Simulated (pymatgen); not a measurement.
# Simulated neutron powder pattern of K₂TaCl₆

K₂TaCl₆, cubic, space group Fm3̄m (No. 225); a = 9.993 Å. What is shown is a simulation from the crystal structure: neutrons of 1.494 Å, from 10° to 80°, kinematic theory, the atoms at rest. Lines under 0.5 % of the strongest are left out. Each line is drawn as a peak 0.28° wide.

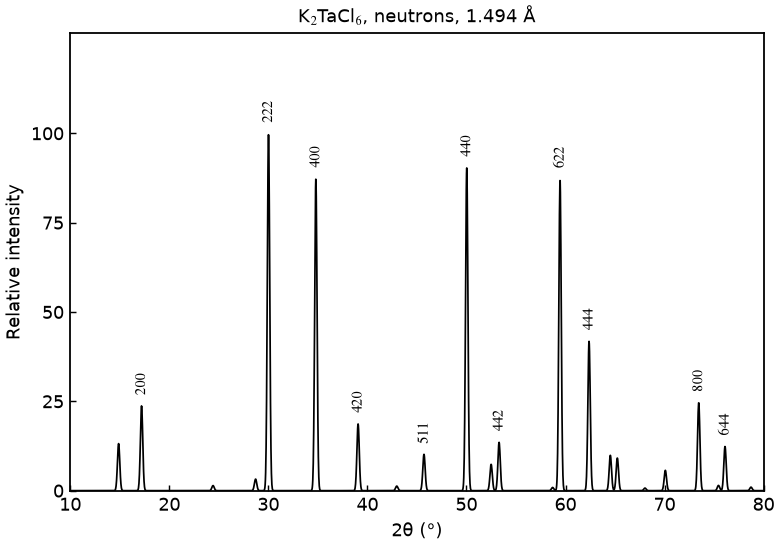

The highest line, (222), stands at 2θ = 30.01° (d = 2.885 Å). The next strongest, (440) at 50.03°, reaches 90 % of it. Mixed indices such as (100) or (110) don't occur, because the cell is face-centred. In a cubic cell a = d√(h² + k² + l²); (440) at 50.03° has d = 1.7666 Å and so gives a = 1.7666 × √32 = 9.993 Å. The first line, (111) at 14.88°, comes from the widest-spaced planes that reflect noticeably, 5.770 Å apart.

Measured cost: 1.3 s on 1 thread of Intel Xeon 6975P-C (Granite Rapids), shared host (pymatgen, neutron powder pattern, K2TaCl6).
